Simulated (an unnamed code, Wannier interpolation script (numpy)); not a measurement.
## Strain and the Hall conductivities of ZrNb

How sensitive is the Hall response of ZrNb to the lattice?

Calculated with the unnamed code; PBE, plane waves, spinors with spin–orbit coupling; Wannier interpolation.

### 1. The structure

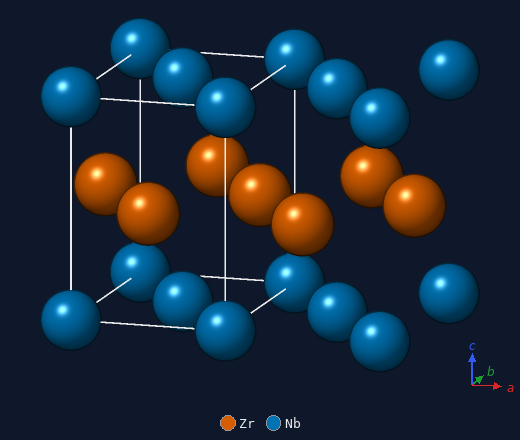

Start, viewed slightly off an axis; zirconium orange, niobium blue. 2×1×1 cells are drawn. This picture shows the conventional cell, with its axes. Some periodic images of atoms are drawn too.

The cell is taken from the Materials Project. The cell comes from a database of computed structures and need not be a phase that has been made.

### 2. The state with spin–orbit coupling, the unnamed code

Without spin–orbit coupling the spin Hall conductivity of a non-magnetic crystal vanishes, so the run uses two-component states. It also sets the energy scale for the windows of the Wannier step. A path through the zone is solved too, as a test for the model.

input.yaml reads:

```yaml
crystal:
  lattice:
    - [1.720188, -2.439556, 0.0]
    - [1.720188, 2.439556, 0.0]
    - [0.0, 0.0, 4.869488]
  atoms:
    - { symbol: Zr, position: [0.5, 0.5, 0.5] }
    - { symbol: Nb, position: [0.0, 0.0, 0.0] }
kpoints:
  mp_grid: { grid: [7, 7, 5] }
  band_path:
    path:
      - [0.0, 0.0, 0.0]
      - [-0.5, 0.5, 0.0]
      - [-0.3742997492, 0.6257002508, 0.0]
      - [0.3742997492, 0.3742997492, 0.0]
      - [0.0, 0.0, 0.0]
      - [0.0, 0.0, 0.5]
    npoints: 15
scf:
  occupations: { method: fermi_dirac, width: 0.05 }
  n_extra_bands: 29
  max_iter: 120
hamiltonian:
  xc: pbe
magnetization:
  noncollinear: true
  spin_orbit: true
output:
  write_bands: true
  eigenvalues: true
checkpoint:
  write: ck
```

Started as:

```sh
> dft run input.yaml --threads 2 --pin off --max-ram 5120MiB --backend cpu --events-out ev --progress --plain --runs-dir out
```

Numbers of over 12 decimals in the logs are rounded to 6 here.

Output:

```text
scf.n_extra_bands = 29 over 25 filled bands (N_el = 25.0): the run solves 54 bands
Engine: dft, aarch64-unknown-linux-gnu
Pseudopotentials: kind: paw_fr
Pseudopotential: Zr, paw_fr, valence charge 12, recommended cutoff 420 eV (normal), Zr.paw#standard-fr
Pseudopotential: Nb, paw_fr, valence charge 13, recommended cutoff 420 eV (normal), Nb.paw#standard-fr
Functional definition: PBE
[...]
k-point 0: bands = [... 21 lower, 14.4922, 16.3246, 16.3246, 16.3763, 16.3763, 16.4993, 16.4993, 17.6133, ... 25 higher]
  k-point 1: bands = [... 21 lower, 14.6276, 16.2425, 16.2425, 16.2849, 16.2849, 16.6939, 16.6939, 16.8449, ... 25 higher]
  k-point 2: bands = [... 21 lower, 14.9673, 15.6453, 15.6453, 15.7860, 15.7860, 16.2317, 16.2317, 17.6034, ... 25 higher]
  k-point 47: bands = [... 21 lower, 13.6723, 14.8200, 14.8200, 15.9640, 15.9640, 17.2361, 17.2361, 17.7963, ... 25 higher]
[key lines of the parts left out:]
SCF converged after 9 iterations
Magnetization: |M| = 0.0000 μB,  M = (+0.0000, +0.0000, +0.0000) μB
Free energy (F): -8737.725599 eV
Fermi energy:    15.600429 eV
```

The job ended after 36 s (2 threads of Arm Neoverse N1, shared host; peak memory 0.53 GiB; 71 s of CPU time).

Numbers from this step:

| Quantity | Value |
| --- | --- |
| Fermi energy | 15.60 eV |

The run, held to time reversal, converged; its Fermi energy lies at 15.60 eV on this program's zero.

### 3. Wannier functions

Hall sums need up to millions of k-points, far too many to solve directly. Wannier functions carry the Hamiltonian from a coarse mesh to any point. States in the frozen window are kept exactly on the mesh, and the wide outer window gives the s and p orbitals states to project on.

Trial orbitals: Zr 5s, Zr 5p, Zr 4d, Nb 5s, Nb 5p and Nb 4d (36 spinor functions). The windows are counted from the Fermi energy of the run before: outer to 33.3 eV above it, frozen to 3.0 eV.

input.yaml, the sections that differ from step 2:

```yaml
kpoints:
  mp_grid: { grid: [7, 7, 5] }
checkpoint:
  read: ck
output:
  wannier:
    kmesh: [5, 5, 3]
    projections:
      - { species: Zr, l: s, shell: 5 }
      - { species: Zr, l: p, shell: 5 }
      - { species: Zr, l: d, shell: 4 }
      - { species: Nb, l: s, shell: 5 }
      - { species: Nb, l: p, shell: 5 }
      - { species: Nb, l: d, shell: 4 }
    seedname: w
    disentanglement: { window: [9.89, 48.89], frozen_window: [9.89, 18.6] }
# crystal, scf, hamiltonian, magnetization: as in step 2
```

Output:

```text
Zr: the file doesn't list 5p, so it is added from the neutral free atom; the dataset's partial waves leave at most 3.6e-4 of an orbital's norm unspanned inside its sphere
Nb: the file doesn't list 5p, so it is added from the neutral free atom; the dataset's partial waves leave at most 1.7e-3 of an orbital's norm unspanned inside its sphere
[...]
Crystal: 2 atoms, lattice volume = 40.870 Å³
[...]
k-point 0: bands = [... 21 lower, 14.4922, 16.3245, 16.3245, 16.3763, 16.3763, 16.4993, 16.4993, 17.6133, ... 25 higher]
  k-point 1: bands = [... 21 lower, 14.6276, 16.2425, 16.2425, 16.2849, 16.2849, 16.6939, 16.6939, 16.8449, ... 25 higher]
  k-point 2: bands = [... 21 lower, 14.9673, 15.6453, 15.6453, 15.7860, 15.7860, 16.2317, 16.2317, 17.6034, ... 25 higher]
  k-point 47: bands = [... 21 lower, 13.6723, 14.8200, 14.8200, 15.9640, 15.9640, 17.2361, 17.2361, 17.7963, ... 25 higher]
[key lines of the parts left out:]
SCF converged after 3 iterations
Magnetization: |M| = 0.0000 μB,  M = (+0.0000, +0.0000, +0.0000) μB
Free energy (F): -8737.725599 eV
Fermi energy:    15.600426 eV
```

Wall time 99 s (2 threads); peak memory 0.85 GiB; 3.2 min of CPU time.

The run wrote the overlaps, projections and energies for the next step.

### 4. Sums over the zone

Now the model is summed over the zone. Several meshes show the convergence; the finer ones use the symmetry of the state to skip equivalent points.

A script picks the subspace from the projections, lowers the spread by a short descent, and takes spin and orbital operators from the orthonormalised projections. Pairs of states closer than 0.02 eV are damped in the spin and orbital sums (the key broadening serves the optics alone). Meshes are rounded to multiples of the Wannier mesh, and the results are averaged over the point group, which imposes its zeros and equalities. The tops of the windows are set anew from the energies on the Wannier mesh. 

berry.in reads:

```
seed = w
model = projections
fermi_energy = 15.60043
temperature = 300
threads = 2
electrons = 9
meshes = 15 15 9  30 30 18  45 45 27
reduce_mesh = true
outer_window = 9.89 47.89
frozen_window = 9.89 18.60
subspace_iterations = 15
spread_steps = 150
start = atomic
broadening = 0.05
bands_file = bands.tsv
path = 0 0 0  -0.5 0.5 0  -0.37429975 0.62570025 0  0.37429975 0.37429975 0  0 0 0  0 0 0.5
check_window = 1.5
```

Started as:

```sh
> python berry.py berry.in
```

Output:

```text
Wannier interpolation of Berry-phase quantities

 bands 86, functions 36, k-points 75 (5 5 3), neighbours 8
 states in the outer window: 60 to 68; frozen: 10 to 18
 subspace: Omega_I = 40.3955 A^2 after 15 iterations; least singular value of the projections 4.25e-02; spread descent 141 steps; share on the trial orbitals 0.9882
 total spread 49.0094 A^2
   n      centre (A)                     spread (A^2)
   1    1.7201   -0.6719    1.7746     1.5262
   2    1.7201   -0.6721    3.0946     1.5262
   3    1.7201   -0.6725    3.0943     1.5261
   4    1.7201   -0.6722    1.7748     1.5262
   5    2.6717    0.0000    2.4348     1.5133
   6    2.6717    0.0000    2.4347     1.5133
[...]
sums are averaged over 16 operations of the point group (8 with time reversal)
 Fermi level of the model for 9 electrons at 300 K: 15.6354 eV (+35 meV from the typed one)

 bands on the path within 1.5 eV of the Fermi level: miss against the run's own, r.m.s. 27.9 meV, largest 163 meV (1038 levels)
 model ready after 42 s

 anomalous Hall conductivity at the Fermi level (S/cm)
   mesh            T = 0: yz          zx          xy    |  T: yz          zx          xy       seconds   points summed
   15   15    9          0.0         0.0         0.0  |         0.0         0.0         0.0       6.8      2025
   30   30   18          0.0         0.0         0.0  |         0.0         0.0         0.0      12.5      3900
   45   45   27          0.0         0.0         0.0  |         0.0         0.0         0.0      28.4      9375
 mesh 15 15 9: spin Hall z:xy x:yz y:zx      33.7    -156.4     132.3; orbital    4074.7    3500.5    3798.0; Nernst   0.000   0.000   0.000
 mesh 30 30 18: spin Hall z:xy x:yz y:zx      15.6    -154.3     -38.1; orbital    3431.4    3593.0    3767.6; Nernst   0.000   0.000   0.000
 mesh 45 45 27: spin Hall z:xy x:yz y:zx     -19.4    -130.8     -30.3; orbital    3591.7    3489.6    3878.3; Nernst   0.000   0.000   0.000
 largest part removed by the averaging on the shifted mesh 15 15 9 (noise of model and mesh): ahc 103, shc 54, ohc 477

 at the Fermi level, T = 300 K: states below 9.003, density of states 3.999 /eV a cell
[...]
plasma energies xx yy zz (eV):    7.566    7.372    7.356
[...]
spin Hall conductivity ((hbar/e) S/cm); rows current, columns field
   x         0.0        0.0        0.0
             0.0        0.0     -130.8
             0.0      137.2        0.0
   y         0.0        0.0       43.8
             0.0        0.0        0.0
           -30.3        0.0        0.0
   z         0.0      -19.4        0.0
            22.6        0.0        0.0
             0.0        0.0        0.0
 orbital (atom-centred) Hall conductivity ((hbar/e) S/cm); rows current, columns field
   x         0.0        0.0        0.0
             0.0        0.0     3489.6
             0.0    -3584.7        0.0
   y         0.0        0.0    -3412.4
             0.0        0.0        0.0
          3878.3        0.0        0.0
   z         0.0     3591.7        0.0
         -4094.3        0.0        0.0
             0.0        0.0        0.0
[...]
done after 90 s
```

The job ended after 90 s (2 threads; peak memory 0.41 GiB; 2.4 min of CPU time).

Counting electrons on the dense mesh moves the Fermi energy by +35 meV from the typed one; the mesh and smearing of the self-consistent run and the miss of the model all enter. All sums of the script use the moved value.

The model follows the run's bands within 1.5 eV of the Fermi energy to 28 meV r.m.s. and 163 meV at worst, inside the 50 and 400 meV that were set as limits.

On the meshes from coarse to fine the spin Hall component z:xy at 300 K reads 34, 16 and -19 (hbar/e) S/cm. The value is small, and the last step changes it by about 35.

T = 300 K, mesh [45, 45, 27]. The spin Hall conductivity by shift of the Fermi energy, zero at the neutral filling; values in (hbar/e) S/cm:

| shift of the Fermi energy (eV) | z:xy | x:yz | y:zx |
| --- | --- | --- | --- |
| -1.4 | 238 | 190 | 242 |
| -1.2 | 536 | 344 | 408 |
| -1.0 | 69.4 | 59.8 | 214 |
| -0.8 | -95.1 | -144 | -3 |
| -0.6 | -227 | -280 | -234 |
| -0.4 | -282 | -293 | -405 |
| -0.2 | -304 | -314 | -542 |
| 0.0 | -19.4 | -131 | -30.3 |
| 0.2 | -212 | -38.1 | 32.9 |
| 0.4 | -356 | 10.7 | -45 |
| 0.6 | -148 | -69.0 | -147 |
| 0.8 | -415 | -329 | -422 |
| 1.0 | -266 | -296 | -421 |
| 1.2 | -244 | -158 | -237 |
| 1.4 | -249 | -225 | -198 |

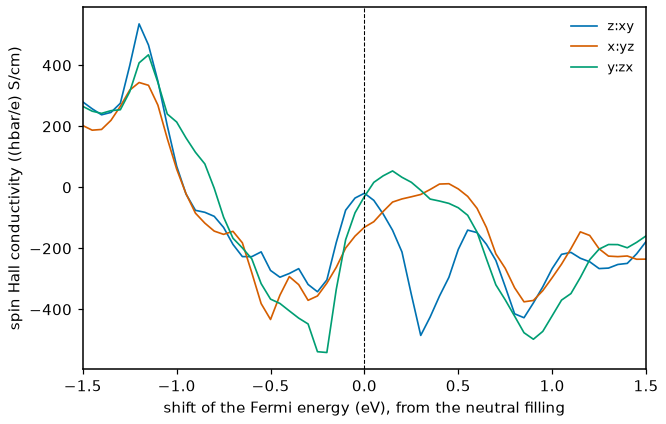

Spin Hall conductivity against shift of the Fermi energy.

### 5. The state with spin–orbit coupling, the unnamed code

The cell is changed (volume strain -0.060, counted from the unstrained cell), and the chain is run anew.

The cell differs from the one that the last finished run ended in (a 2.985 → 2.924 Å, b 2.985 → 2.924 Å, c 4.869 → 4.770 Å).

input.yaml, the sections that differ from step 3:

```yaml
crystal:
  lattice:
    - [1.68507227, -2.38975517, 0.0]
    - [1.68507227, 2.38975517, 0.0]
    - [0.0, 0.0, 4.7700828]
  atoms:
    - { symbol: Zr, position: [0.5, 0.5, 0.5] }
    - { symbol: Nb, position: [0.0, 0.0, 0.0] }
kpoints:
  mp_grid: { grid: [8, 8, 5] }
  band_path:
    path:
      - [0.0, 0.0, 0.0]
      - [-0.5, 0.5, 0.0]
      - [-0.3742997493, 0.6257002507, 0.0]
      - [0.3742997493, 0.3742997493, 0.0]
      - [0.0, 0.0, 0.0]
      - [0.0, 0.0, 0.5]
    npoints: 15
output:
  write_bands: true
  eigenvalues: true
checkpoint:
  write: ck
# scf, hamiltonian, magnetization: as in step 3
```

Started as:

```sh
> dft run input.yaml --threads 2 --pin off --max-ram 5120MiB --backend cpu --events-out ev --progress --plain --runs-dir out
```

Output:

```text
[...]
Crystal: 2 atoms, lattice volume = 38.417 Å³
Basis set: ecut = 420 eV, 753 PW (Γ)
Bands: 54, of which v1, the nominal top of the filled ones, is band 25 counted from 1 (24 counted from 0)
Symmetry: 8 space group operations + 8 with time reversal
[...]
k-points: 63 of 320
Projection manifold: j_resolved (fully-relativistic pseudo-atomic orbitals)
[...]
k-point 0: bands = [... 21 lower, 15.5048, 17.4877, 17.4877, 17.5412, 17.5412, 17.6691, 17.6691, 19.0752, ... 25 higher]
  k-point 1: bands = [... 21 lower, 15.6507, 17.3955, 17.3955, 17.4511, 17.4511, 17.8871, 17.8871, 18.2139, ... 25 higher]
  k-point 2: bands = [... 21 lower, 16.0198, 16.8342, 16.8342, 16.8873, 16.8873, 17.3960, 17.3960, 18.8847, ... 25 higher]
  k-point 62: bands = [... 21 lower, 14.6185, 16.0480, 16.0480, 17.0431, 17.0431, 18.4296, 18.4296, 19.0549, ... 25 higher]
[key lines of the parts left out:]
SCF converged after 8 iterations
Magnetization: |M| = 0.0000 μB,  M = (+0.0000, +0.0000, +0.0000) μB
Free energy (F): -8737.708402 eV
Fermi energy:    16.769236 eV
```

It took 37 s on 2 threads; peak memory 0.56 GiB; 73 s of CPU time.

This step gave:

| Property | Result |
| --- | --- |
| Fermi energy | 16.77 eV |

The run, held to time reversal, converged; its Fermi energy lies at 16.77 eV on this program's zero.

### 6. The Wannier set

The Wannier step is made anew for this run.

Trial orbitals: Zr 5s, Zr 5p, Zr 4d, Nb 5s, Nb 5p and Nb 4d (36 spinor functions). The windows are counted from the Fermi energy of the run before: outer to 34.7 eV above it, frozen to 3.0 eV.

input.yaml, the sections that differ from step 5:

```yaml
kpoints:
  mp_grid: { grid: [8, 8, 5] }
checkpoint:
  read: ck
output:
  wannier:
    kmesh: [5, 5, 3]
    projections:
      - { species: Zr, l: s, shell: 5 }
      - { species: Zr, l: p, shell: 5 }
      - { species: Zr, l: d, shell: 4 }
      - { species: Nb, l: s, shell: 5 }
      - { species: Nb, l: p, shell: 5 }
      - { species: Nb, l: d, shell: 4 }
    seedname: w
    disentanglement: { window: [10.96, 51.46], frozen_window: [10.96, 19.77] }
# crystal, scf, hamiltonian, magnetization: as in step 5
```

Output:

```text
[...]
Crystal: 2 atoms, lattice volume = 38.417 Å³
Basis set: ecut = 420 eV, 753 PW (Γ)
Bands: 54, of which v1, the nominal top of the filled ones, is band 25 counted from 1 (24 counted from 0)
Symmetry: 8 space group operations + 8 with time reversal
[...]
k-points: 63 of 320
Projection manifold: j_resolved (fully-relativistic pseudo-atomic orbitals)
[...]
k-point 0: bands = [... 21 lower, 15.5049, 17.4877, 17.4877, 17.5412, 17.5412, 17.6691, 17.6691, 19.0752, ... 25 higher]
  k-point 1: bands = [... 21 lower, 15.6507, 17.3954, 17.3954, 17.4511, 17.4511, 17.8871, 17.8871, 18.2139, ... 25 higher]
  k-point 2: bands = [... 21 lower, 16.0198, 16.8342, 16.8342, 16.8873, 16.8873, 17.3960, 17.3960, 18.8847, ... 25 higher]
  k-point 62: bands = [... 21 lower, 14.6185, 16.0480, 16.0480, 17.0431, 17.0431, 18.4296, 18.4296, 19.0549, ... 25 higher]
[key lines of the parts left out:]
SCF converged after 3 iterations
Magnetization: |M| = 0.0000 μB,  M = (+0.0000, +0.0000, +0.0000) μB
Free energy (F): -8737.708403 eV
Fermi energy:    16.769234 eV
```

It took 95 s on 2 threads; peak memory 0.84 GiB; 3 min of CPU time.

The run wrote the overlaps, projections and energies for the next step.

### 7. Sums over the zone

The script again builds its own model from the overlaps and sums it.

berry.in reads:

```
seed = w
model = projections
fermi_energy = 16.76924
temperature = 300
threads = 2
electrons = 9
meshes = 15 15 9  30 30 18  45 45 27
reduce_mesh = true
outer_window = 10.96 50.66
frozen_window = 10.96 19.77
subspace_iterations = 15
spread_steps = 150
start = atomic
l_leaves_out = 2 5  # p shells of the metals
broadening = 0.2
bands_file = bands.tsv
path = 0 0 0  -0.5 0.5 0  -0.37429975 0.62570025 0  0.37429975 0.37429975 0  0 0 0  0 0 0.5
check_window = 1.5
```

Started as:

```sh
> python berry.py berry.in
```

Output:

```text
Wannier interpolation of Berry-phase quantities

 bands 86, functions 36, k-points 75 (5 5 3), neighbours 8
 states in the outer window: 60 to 68; frozen: 10 to 18
 subspace: Omega_I = 39.7413 A^2 after 15 iterations; least singular value of the projections 3.70e-02; spread descent 150 steps; share on the trial orbitals 0.9874
 total spread 48.1317 A^2
   n      centre (A)                     spread (A^2)
   1    0.7438    0.0001    2.3851     1.4848
   2    2.6267    0.0000    2.3850     1.4847
   3    1.6850    0.6621    3.0395     1.5018
   4    1.6851    0.6624    1.7315     1.5017
   5    2.6264    0.0001    2.3851     1.4846
   6    0.7436    0.0000    2.3850     1.4846
[...]
sums are averaged over 16 operations of the point group (8 with time reversal)
 Fermi level of the model for 9 electrons at 300 K: 16.7966 eV (+27 meV from the typed one)

 bands on the path within 1.5 eV of the Fermi level: miss against the run's own, r.m.s. 29.8 meV, largest 97 meV (992 levels)
 model ready after 44 s

 anomalous Hall conductivity at the Fermi level (S/cm)
   mesh            T = 0: yz          zx          xy    |  T: yz          zx          xy       seconds   points summed
   15   15    9          0.0         0.0         0.0  |         0.0         0.0         0.0       6.1      2025
   30   30   18          0.0         0.0         0.0  |         0.0         0.0         0.0      11.0      3900
   45   45   27          0.0         0.0         0.0  |         0.0         0.0         0.0      28.2      9375
 mesh 15 15 9: spin Hall z:xy x:yz y:zx     -12.4    -144.1     128.3; orbital    3424.3    3143.2    3503.8; Nernst   0.000   0.000   0.000
 mesh 30 30 18: spin Hall z:xy x:yz y:zx     -13.8    -144.5      39.0; orbital    3314.8    3626.5    3464.8; Nernst   0.000   0.000   0.000
 mesh 45 45 27: spin Hall z:xy x:yz y:zx     -23.7    -110.8      25.7; orbital    3399.1    3592.1    3011.5; Nernst   0.000   0.000   0.000
 largest part removed by the averaging on the shifted mesh 15 15 9 (noise of model and mesh): ahc 44, shc 69, ohc 636

 at the Fermi level, T = 300 K: states below 9.000, density of states 3.774 /eV a cell
[...]
plasma energies xx yy zz (eV):    8.015    7.864    8.050
[...]
spin Hall conductivity ((hbar/e) S/cm); rows current, columns field
   x         0.0        0.0        0.0
             0.0        0.0     -110.8
             0.0      115.3        0.0
   y         0.0        0.0      -11.4
             0.0        0.0        0.0
            25.7        0.0        0.0
   z         0.0      -23.7        0.0
             9.1        0.0        0.0
             0.0        0.0        0.0
 orbital (atom-centred) Hall conductivity ((hbar/e) S/cm); rows current, columns field
   x         0.0        0.0        0.0
             0.0        0.0     3592.1
             0.0    -4059.0        0.0
   y         0.0        0.0    -4270.8
             0.0        0.0        0.0
          3011.5        0.0        0.0
   z         0.0     3399.1        0.0
         -5312.7        0.0        0.0
             0.0        0.0        0.0
[...]
done after 89 s
```

Elapsed: 90 s, on 2 threads; peak memory 0.42 GiB; 2.3 min of CPU time.

Counting electrons on the dense mesh moves the Fermi energy by +27 meV from the typed one; the mesh and smearing of the self-consistent run and the miss of the model all enter. All sums of the script use the moved value.

The model follows the run's bands within 1.5 eV of the Fermi energy to 30 meV r.m.s. and 97 meV at worst, inside the 50 and 400 meV that were set as limits.

On the meshes from coarse to fine the spin Hall component z:xy at 300 K reads -12, -14 and -24 (hbar/e) S/cm. The value is small, and the last step changes it by about 10.

[end of part 1 of 2]

[Logs and program files are shortened in this print: banners, set-up blocks, solver, clock and traceback lines can be left out without a mark of their own.]

[Logs are printed without paths, hosts, clocks, repeated set-up lines and the standing remarks that a program may print on its own settings, such as how far it seeks lower states.]

[Hosts, paths, dates, database ids (printed as entryN), source tags and the programs' standing remarks are cut or masked in the printed files.]

[Where a cell is said to come from a database of computed structures, the database is the Materials Project.]

[Lattice constants of own cells that a recipe calls measured were typed without a cited source.]
